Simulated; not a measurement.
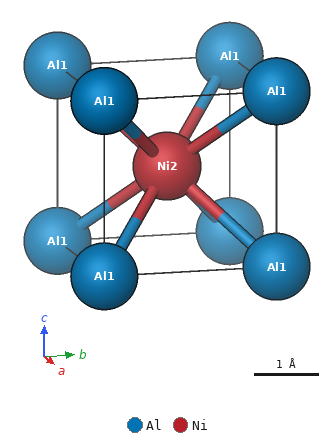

Figure 1. The input geometry (ball-and-stick view of the cell of the calculation, seen slightly off an axis; atoms are numbered from 1 in the order of the input). Near neighbours in the crystal (not all of them lie inside the picture): Al has 8 Ni at 2.43 Å; Ni has 8 Al at 2.43 Å.

# AlNi: single-point calculation

The run: single-point calculation of AlNi (P4/mmm, 2 atoms in the cell). Method and program: DFT, PBE, plane waves, norm-conserving potentials, no spin polarisation.

The structure derives from a Materials Project entry. Figures and captions count atoms from 1; the log counts them from 0 in places.

### Input
```yaml
crystal:
  lattice:
    - [1.9795891504, -1.9795891504, 0.0]
    - [1.9795891504, 1.9795891504, 0.0]
    - [0.0, 0.0, 2.8113574323]
  atoms:
    - { symbol: Al, position: [0.0, 0.0, 0.0] }
    - { symbol: Ni, position: [0.5, 0.5, 0.5] }
basis:
  ecutwfc: 420
kpoints:
  mp_grid: { grid: [16, 16, 14] }
hamiltonian:
  xc: pbe
  pseudopotentials: { kind: nc }
scf:
  occupations: { method: gaussian, width: 0.1 }
output:
  forces: true
  eigenvalues: true
  stress: true
```

Run as:
```bash
dft run input.yaml --threads 1 --pin off --max-ram 2560MiB --backend cpu --events-out ev --progress --plain --runs-dir out
```

### Log
```
Warning: basis.ecutwfc = 420 eV is below the records' recommended 1400 eV, and the density's cutoff is lower with it unless basis.ecutrho_ratio is high enough to keep the records' density cutoff: compare with a run at a higher cutoff
Engine: dft, x86_64-unknown-linux-gnu
Pseudopotentials: kind: nc
Pseudopotential: Al, nc, valence charge 3, recommended cutoff 544.227725 eV (normal), Al.nc.paw
Pseudopotential: Ni, nc, valence charge 18, recommended cutoff 1400 eV (normal), Ni.nc.paw
Functional definition: PBE
  parameter kappa = 0.804
  parameter beta = 0.06672455060314922
  exchange = pbe_x(kappa = kappa, mu = beta*pi^2/3)
  correlation = pbe_c(beta = beta)
Crystal: 2 atoms, lattice volume = 22.034 Å³
Basis set: ecut = 420 eV, 437 PW (Γ), exchange–correlation on 40×40×40 points (8 copies of the dense FFT grid, shifted against one another)
Bands: 15, of which v1, the nominal top of the filled ones, is band 11 counted from 1 (10 counted from 0)
Symmetry: 16 space group operations
Space group: P4/mmm (ITA 123), of the structure as read, at distance tolerance 2.8e-5 Å
k-points: 360 of 3584
Non-local potential: Al, projectors of the file, l = 0: 2, l = 1: 2, l = 2: 2
Non-local potential: Ni, projectors of the file, l = 0: 2, l = 1: 2, l = 2: 2
Initial density: superposition of atomic densities (chi_scale 0.1, normalization cell, long waves kept (reshape's long-wave potential 0.00 eV rms))
Initial wavefunctions: pseudopotential atomic-orbital guess
Functional: x = pbe(κ = 0.804, μ = 0.2195149727645171), c = pbe(β = 0.06672455060314922)
SCF iter   1: F=—  HF=-4681.242173 eV  |F-HF|=—  |Δ(HF+E_count)|=         —  Δρ=1.49e0  dr2=3.37e2  ethr=3.10e-3  ⟨swp⟩=6.1  Hψ=34470  notcnv=0
preconditioner: auto → none  [metal: Δε(μ)=0.012 eV  Ē_g=12.320 eV  σ=0.100 eV  W_gap=0.07  n_scr=6 (ndim 8)  ℏωp=28.5 eV  f_vac=0.000  D(μ)=1.10/eV (n_scr^D=6)  sad-step TF]
SCF iter   2: F=—  HF=-4578.813007 eV  |F-HF|=—  |Δ(HF+E_count)|=    1.02e2  Δρ=5.46e-1  dr2=1.34e1  ethr=3.10e-3  ⟨swp⟩=5.6  Hψ=23283  notcnv=0  defer=126
SCF iter   3: F=—  HF=-4572.337341 eV  |F-HF|=—  |Δ(HF+E_count)|=    6.48e0  Δρ=1.92e-1  dr2=1.97e0  ethr=3.10e-3  ⟨swp⟩=3.4  Hψ=16299  notcnv=0  defer=126
SCF iter   4: F=—  HF=-4571.608467 eV  |F-HF|=—  |Δ(HF+E_count)|=   7.29e-1  Δρ=3.79e-2  dr2=7.70e-2  ethr=3.10e-3  ⟨swp⟩=3.1  Hψ=14587  notcnv=0  defer=107
SCF iter   5: F=—  HF=-4571.613024 eV  |F-HF|=—  |Δ(HF+E_count)|=   4.56e-3  Δρ=2.63e-2  dr2=7.17e-2  ethr=3.67e-4  ⟨swp⟩=3.0  Hψ=11678  notcnv=0  defer=104
SCF iter   6: F=—  HF=-4571.598865 eV  |F-HF|=—  |Δ(HF+E_count)|=   1.42e-2  Δρ=1.46e-2  dr2=2.21e-2  ethr=3.42e-4  ⟨swp⟩=1.0  Hψ=6787  notcnv=0  defer=104
SCF iter   7: F=—  HF=-4571.593570 eV  |F-HF|=—  |Δ(HF+E_count)|=   5.30e-3  Δρ=2.88e-3  dr2=7.65e-4  ethr=1.05e-4  ⟨swp⟩=2.3  Hψ=7582  notcnv=0  defer=104
SCF iter   8: F=—  HF=-4571.593411 eV  |F-HF|=—  |Δ(HF+E_count)|=   1.58e-4  Δρ=4.47e-4  dr2=1.27e-5  ethr=3.64e-6  ⟨swp⟩=2.4  Hψ=8883  notcnv=0  defer=104
SCF iter   9: F=—  HF=-4571.595303 eV  |F-HF|=—  |Δ(HF+E_count)|=   1.89e-3  Δρ=1.24e-4  dr2=1.68e-6  ethr=6.02e-8  ⟨swp⟩=2.5  Hψ=9127  notcnv=0  defer=104
SCF iter  10: F=-4571.595303 eV  HF=-4571.595303 eV  |F-HF|=5.81e-10  |Δ(HF+E_count)|=   3.10e-7  Δρ=8.57e-6  dr2=4.29e-9  ethr=4.76e-10  ⟨swp⟩=9.0  Hψ=40204  notcnv=0
SCF 1 converged in 10 iterations: F = -4571.595303 eV  dr2 = 4.29e-9
```

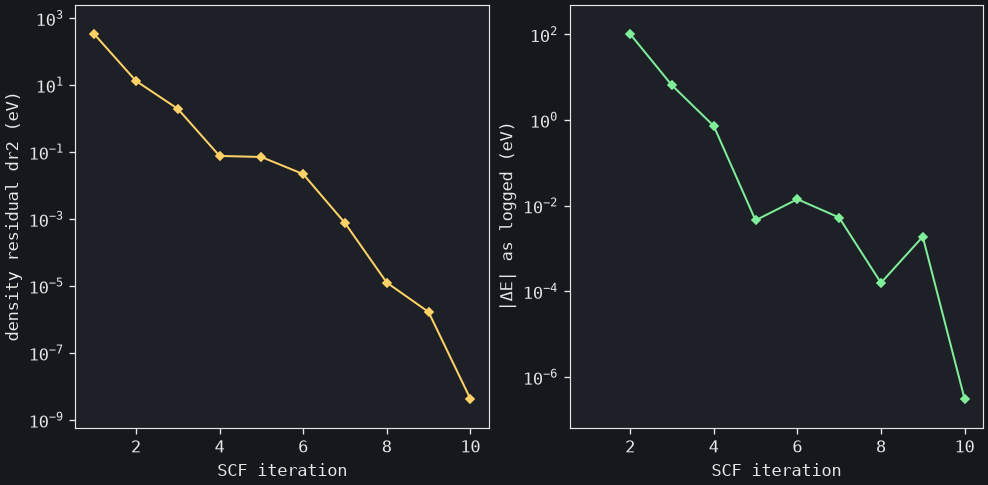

Figure 2. Convergence of the self-consistent field: density residual dr2 and size of the energy change against the SCF iteration. The residual falls at every step.

```
SCF converged after 10 iterations
Free energy (F): -4571.595303 eV
Harris-Foulkes:  -4571.595303 eV  (|F-HF|=5.81e-10)
Internal energy: -4571.588938 eV  (E = F + TS)
E sigma→0 (E₀):  -4571.592120 eV
Entropy (-TS):   -0.006364 eV (-3.182 meV/atom)
Fermi energy:    17.661788 eV
--- Per-component energies (eV) ---
  E_band       = -520.826197
  E_kinetic    = 1731.804036
  E_local      = -3820.152622  (includes V_loc(G=0)·N_el)
  E_nonlocal   = -476.095904
  E_hartree    = 1308.848443
  E_xc         = -667.121867
  E_vxc        = -574.081434  (∫ρ·V_xc dr)
  E_ewald      = -2648.871024
  E_smearing   = -0.006364  (= −TS)
  E_closure    = -0.000000  (closes the sum)
  Σ components = -4571.595303   (vs F -4571.595303, Δ=0.00e0)
--- Forces (eV/Å), atoms counted from 1 ---
  atom   1  Al    -0.00000000     0.00000000     0.00000000
  atom   2  Ni     0.00000000     0.00000000     0.00000000
  max |Σ_I F_I| component: 1.50e-28 eV/Å
--- Stress (GPa, compression-positive) ---
       18.864770       0.000000       0.000000
       -0.000000      18.864770       0.000000
        0.000000       0.000000      16.973258
  P = ⅓ Tr σ = 18.2343 GPa (182.343 kbar)
--- Band table (eV; the first three rows and the last of 360) ---
  k-point 0: bands = ["-128.2370", "-72.9130", "-72.9130", "-72.7972", "3.5776", "11.7585", "11.8482", "15.6480", "15.7006", "15.7006", "21.8788", "22.0323", "22.0323", "27.1043", "27.1280"]
  k-point 1: bands = ["-128.2402", "-73.6376", "-73.6376", "-73.4730", "3.6788", "11.7217", "11.7756", "14.5979", "14.6343", "14.6343", "21.0621", "22.1503", "22.1503", "27.0020", "27.5496"]
  k-point 2: bands = ["-128.2389", "-73.4807", "-73.4807", "-72.3379", "3.9853", "11.8355", "12.4685", "14.6350", "15.0315", "15.0315", "19.6528", "22.6236", "22.6236", "26.8379", "28.0664"]
  k-point 359: bands = ["-128.2369", "-72.4915", "-72.4915", "-72.3451", "11.4907", "11.5485", "11.5485", "17.4078", "17.5160", "17.6470", "17.6470", "17.6707", "18.6423", "21.6825", "23.9979"]
```

### Results in brief

```json
{"quantity": "outcome", "value": "converged"}
{"quantity": "space group (tolerance 0.01 Å)", "value": "P4/mmm (123)"}
{"quantity": "electrons treated", "value": "21"}
{"quantity": "free energy", "value": "−4571.5953 eV"}
{"quantity": "Fermi energy", "value": "17.662 eV"}
{"quantity": "gap on the k-point mesh", "value": "none (metallic)"}
{"quantity": "pressure", "value": "18.23 GPa"}
{"quantity": "largest force (length of the vector)", "value": "under 0.001 eV/Å"}
{"quantity": "hardware", "value": "1 thread of an x86-64 CPU, shared host"}
{"quantity": "wall time", "value": "8.6 s"}
{"quantity": "peak memory", "value": "0.35 GiB"}
```

### Notes

Settings chosen away from the usual ones: hamiltonian.pseudopotentials set to {"kind": "nc"}. These settings are looser than, or depart from, a standard set-up, so the numbers are not reference values for this system. The program warns: the cutoff is below the recommended one. The run has no spin polarisation, so a magnetic state may lie lower.
